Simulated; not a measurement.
## Field-gradient calculation, with input and output: WS2

- system: WS2 (R3m, 3 atoms in the cell)
- method: DFT, PBEsol, PAW with the program's default frozen-core files, scalar-relativistic, no spin polarisation

The structure derives from an entry of the Crystallography Open Database. It belongs to a series of runs on one base structure; here: equal xx and yy strain of -1 %, PAW files. Figures and captions count atoms from 1; the log counts them from 0 in places.

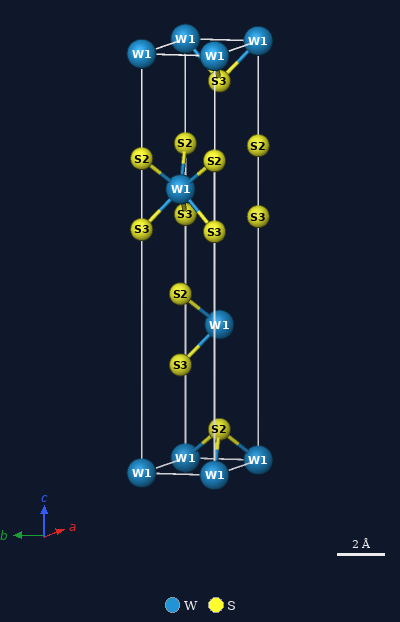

The input geometry (ball-and-stick view of the cell 3 times as large as that of the calculation, set on its symmetry axes, seen at an oblique angle; atoms are numbered from 1 in the order of the input). An atom can appear more than once, as a periodic image. Near neighbours in the periodic cell (some may lie outside the picture): W has 6 S at 2.38 to 2.40 Å; S has 3 W at 2.38 to 2.40 Å.

## Input file
```yaml
crystal:
  lattice:
    - [1.5632103805, 0.9025199339, 6.16333]
    - [-1.5632103805, 0.9025199339, 6.16333]
    - [0.0, -1.8050398679, 6.16333]
  atoms:
    - { symbol: W, position: [0.0, 0.0, 0.0] }
    - { symbol: S, position: [0.7503, 0.7503, 0.7503] }
    - { symbol: S, position: [0.581, 0.581, 0.581] }
kpoints:
  mp_grid: { grid: [15, 15, 15] }
scf:
  occupations: { method: fermi_dirac, width: 0.03 }
hamiltonian:
  xc: pbesol
  pseudopotentials: { kind: paw }
output:
  forces: true
  stress: true
  eigenvalues: true
  efg: { contact_densities: true }
```

Command:
```bash
dft run input.yaml --threads 1 --pin off --max-ram 4096MiB --backend cpu --events-out ev --progress --plain --runs-dir out
```

## Output
```
basis.fft_grid_basis auto: the FFT boxes are laid along the combinations [[1, 0, -1], [0, 1, -1], [0, 0, 1]] of the cell's own vectors, 3.126, 3.126 and 6.422 Å long. The dense box has 24×24×45 points. Along the cell's own vectors, as sized, it would have 45×45×45, 3.52 times as many. Of the 6 symmetry operations that the crystal satisfies within crystal.symmetry.tolerance (time reversal apart; of a slab, those that keep its plane) the dense box along the cell's own vectors carries 6, and the one as laid loses 4 of those. basis.fft_grid_basis: typed keeps the cell's own vectors: state it where this run's energies or levels are differenced outside the engine with another run's, or held beside a run that keeps those vectors.
W: output.efg is read without spin–orbit coupling, which moves field gradients at and beside such atoms by some per cent and up to a factor of two; PAW files take it under magnetization.noncollinear and magnetization.spin_orbit
Engine: dft, x86_64-unknown-linux-gnu
Pseudopotentials: kind: paw
Pseudopotential: W, paw, valence charge 14, recommended cutoff 420 eV (normal), W.paw
Pseudopotential: S, paw, valence charge 6, recommended cutoff 420 eV (normal), S.paw
Functional definition: PBEsol
  exchange = pbesol_x
  correlation = pbesol_c
Crystal: 3 atoms, lattice volume = 52.172 Å³
Basis set: ecut = 420 eV, 1011 PW (Γ), FFT grids on a1−a3, a2−a3, a3, exchange–correlation on 48×48×90 points (8 copies of the dense FFT grid, shifted against one another)
Bands: 17, of which v1, the nominal top of the filled ones, is band 13 counted from 1 (12 counted from 0)
Symmetry: 6 space group operations
Space group: R3m (ITA 160), of the structure as read, at distance tolerance 3.7e-5 Å
k-points: 344 of 3375 (time reversal used)
Non-local potential: W, projectors of the file, l = 0: 3, l = 1: 2, l = 2: 2, l = 3: 1
Non-local potential: S, projectors of the file, l = 0: 2, l = 1: 2, l = 2: 2
PAW form: soft (Blöchl's): semilocal exchange-correlation on the pseudo side does not see the compensation charge
PAW frozen core: W, regenerated for the run's functional, and the local potential with it (the file was generated under x = pbe(κ = 0.804, μ = 0.2195149727645171), c = pbe(β = 0.06672455060314922))
PAW frozen core: S, regenerated for the run's functional, and the local potential with it (the file was generated under x = pbe(κ = 0.804, μ = 0.2195149727645171), c = pbe(β = 0.06672455060314922))
PAW one-centre angular grid: W, 590 points (default); XC on 64 Gauss nodes
PAW one-centre angular grid: S, 110 points (default); XC on 64 Gauss nodes
Initial density: superposition of atomic densities (neutral atoms: chi_scale 0, normalization atom), corrected by the library's trained network
Initial wavefunctions: pseudopotential atomic-orbital guess
Functional: x = pbesol(κ = 0.804, μ = 0.12345679012345678), c = pbesol(β = 0.046)
SCF iter   1: F=—  HF=-12029.066053 eV  |F-HF|=—  |Δ(HF+E_count)|=         —  Δρ=8.53e-3  dr2=5.99e-2  ethr=1.77e-3  ⟨swp⟩=6.0  Hψ=34800  notcnv=0
preconditioner: auto → none  [insulator: Δε(μ)=1.024 eV  Ē_g=8.920 eV  σ=0.030 eV  W_gap=1.00  n_scr=16 (ndim 8)  ℏωp=21.8 eV  f_vac=0.015  D(μ)=0.00/eV (n_scr^D=0)  ε∞_Penn≈7.0]
SCF iter   2: F=—  HF=-12029.084490 eV  |F-HF|=—  |Δ(HF+E_count)|=   1.84e-2  Δρ=9.45e-3  dr2=1.62e-1  ethr=2.30e-4  ⟨swp⟩=3.3  Hψ=13801  notcnv=0  recentre
SCF iter   3: F=—  HF=-12029.058598 eV  |F-HF|=—  |Δ(HF+E_count)|=   2.59e-2  Δρ=3.72e-3  dr2=6.29e-3  ethr=2.30e-4  ⟨swp⟩=3.0  Hψ=10351  notcnv=0
SCF iter   4: F=—  HF=-12029.059551 eV  |F-HF|=—  |Δ(HF+E_count)|=   9.53e-4  Δρ=1.10e-3  dr2=2.06e-4  ethr=2.42e-5  ⟨swp⟩=2.2  Hψ=9937  notcnv=0
SCF iter   5: F=—  HF=-12029.059816 eV  |F-HF|=—  |Δ(HF+E_count)|=   2.65e-4  Δρ=2.56e-4  dr2=4.13e-5  ethr=7.94e-7  ⟨swp⟩=2.0  Hψ=8348  notcnv=0
SCF iter   6: F=—  HF=-12029.059815 eV  |F-HF|=—  |Δ(HF+E_count)|=   1.71e-6  Δρ=1.21e-4  dr2=1.31e-5  ethr=1.59e-7  ⟨swp⟩=2.0  Hψ=8525  notcnv=0
SCF iter   7: F=—  HF=-12029.059815 eV  |F-HF|=—  |Δ(HF+E_count)|=   2.86e-8  Δρ=4.74e-5  dr2=1.63e-6  ethr=5.04e-8  ⟨swp⟩=2.0  Hψ=7663  notcnv=0
SCF iter   8: F=-12029.059815 eV  HF=-12029.059815 eV  |F-HF|=3.70e-9  |Δ(HF+E_count)|=   2.59e-7  Δρ=9.14e-6  dr2=4.12e-8  ethr=3.85e-10  ⟨swp⟩=4.2  Hψ=26888  notcnv=0
SCF 1 converged in 8 iterations: F = -12029.059815 eV  dr2 = 4.12e-8
  greatest PAW one-centre occupation: 1.000 electrons in one spin orbital (limit 2), on the W atom at site 0 (counted from 0), in its partial waves of l = 0
```

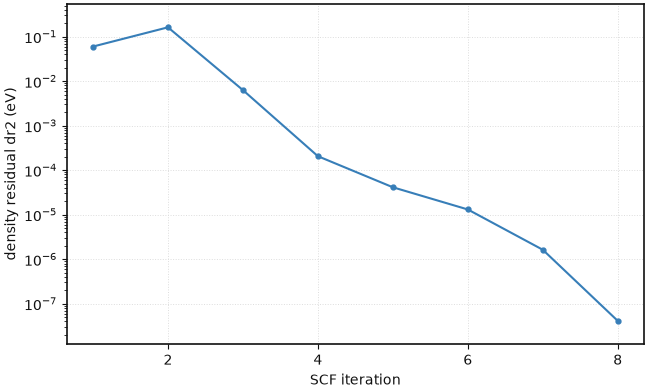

Convergence of the self-consistent field: density residual dr2 against the SCF iteration. The residual comes down, with one marked jump up, by a factor of about 2.5, at step 2.

```
SCF converged after 8 iterations
Free energy (F): -12029.059815 eV
Harris-Foulkes:  -12029.059815 eV  (|F-HF|=3.70e-9)
Internal energy: -12029.059815 eV  (E = F + TS)
E sigma→0 (E₀):  -12029.059815 eV
Fermi energy:    12.415277 eV
--- Per-component energies (eV) ---
  E_band       = -181.222214
  E_kinetic    = 668.553252
  E_local      = -1760.044304  (includes V_loc(G=0)·N_el)
  E_nonlocal   = 60.437369
  E_hartree    = 701.639852
  E_xc         = -459.418201
  E_vxc        = -415.930560  (∫ρ·V_xc dr)
  E_paw        = -9604.623592  (= ΣΔE_a)
  E_vpaw       = -137.517153  (= ΣTr[D̂ρ^β])
  E_aug_tail   = -0.000063  (compensation charges beyond the density's cutoff)
  E_ewald      = -1635.949818
  E_core_change = 0.345691  (= ΣΔE_core)
  E_smearing   = -0.000000  (= −TS)
  E_closure    = 0.000000  (closes the sum)
  Σ components = -12029.059815   (vs F -12029.059815, Δ=0.00e0)
--- Forces (eV/Å), atoms counted from 1 ---
  atom   1  W      0.00000000     0.00000000    -0.62841848
  atom   2  S     -0.00000000    -0.00000000     0.47978650
  atom   3  S     -0.00000000    -0.00000000     0.14877971
  max |Σ_I F_I| component: 1.48e-4 eV/Å
--- Stress (GPa, compression-positive) ---
        2.947437       0.000000      -0.000000
        0.000000       2.947437       0.000000
       -0.000000       0.000000       2.437478
  P = ⅓ Tr σ = 2.7775 GPa (27.775 kbar)
--- PAW observables at the nuclei: V_zz in 10²¹ V/m², potentials from the cell's mean, atoms counted from 1 ---
  atom   1  W  V_zz =   -17.005321   η = 0.0000   by run symmetry: allowed
            electrostatic potential = -14806.605887 V   contact ρ = 8810864.857828 e/Å³
  atom   2  S  V_zz =    -4.892124   η = 0.0000   by run symmetry: allowed
            electrostatic potential = -1638.882885 V   contact ρ = 19703.148563 e/Å³
  atom   3  S  V_zz =    -4.102005   η = 0.0000   by run symmetry: allowed
            electrostatic potential = -1638.848985 V   contact ρ = 19703.709478 e/Å³
--- Band table (eV; the first three rows and the last of 344) ---
  k-point 0: bands = ["-62.5103", "-26.8475", "-26.6259", "-26.6259", "-3.8304", "-1.7771", "4.1466", "8.4244", "8.4244", "9.7220", "9.7220", "10.3327", "10.6369", "14.2438", "14.2438", "14.6051", "14.6051"]
  k-point 1: bands = ["-62.5093", "-26.8442", "-26.6441", "-26.6301", "-3.7496", "-1.7538", "4.2454", "8.2193", "8.5037", "9.3570", "9.5934", "10.4373", "10.7258", "14.1571", "14.3531", "14.3752", "14.5725"]
  k-point 2: bands = ["-62.5067", "-26.8348", "-26.6953", "-26.6419", "-3.5147", "-1.6859", "4.5249", "7.7044", "8.7188", "8.7260", "9.2749", "10.4376", "10.7663", "13.7272", "14.3035", "14.3115", "14.8035"]
  k-point 343: bands = ["-62.5093", "-26.8443", "-26.6442", "-26.6301", "-3.5241", "-2.1840", "5.2882", "7.8787", "8.2059", "8.4879", "9.6256", "9.7527", "11.8065", "14.2605", "14.3427", "14.3862", "14.5397"]
```

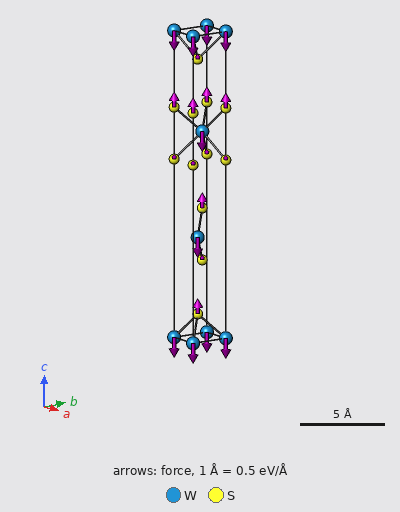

Forces on the atoms as pink arrows (ball-and-stick view of the cell 3 times as large as that of the calculation, set on its symmetry axes, seen slightly off an axis). The largest act on W1 (0.63 eV/Å); S2 (0.48 eV/Å). Atoms are counted from 1 in the order of the input and aren't labelled in the picture. The geometry is not a stationary point of this energy.

## Summary

```csv
quantity,value
outcome,converged
space group (tolerance 0.01 Å),R3m (160)
electrons treated,26
free energy,−12029.0598 eV
Fermi energy,12.415 eV
pressure,2.78 GPa
field gradient V_zz (10²¹ V/m²),"W −17.01, S −4.89, S −4.10"
largest force (length of the vector),0.628 eV/Å
hardware,"1 thread of AMD EPYC (Zen 3), 32 GiB of memory available, shared host"
wall time,23 s
peak memory,0.69 GiB
```

Warnings of the run: the field gradients leave out spin–orbit coupling. Spin–orbit coupling is left out, which matters for W.
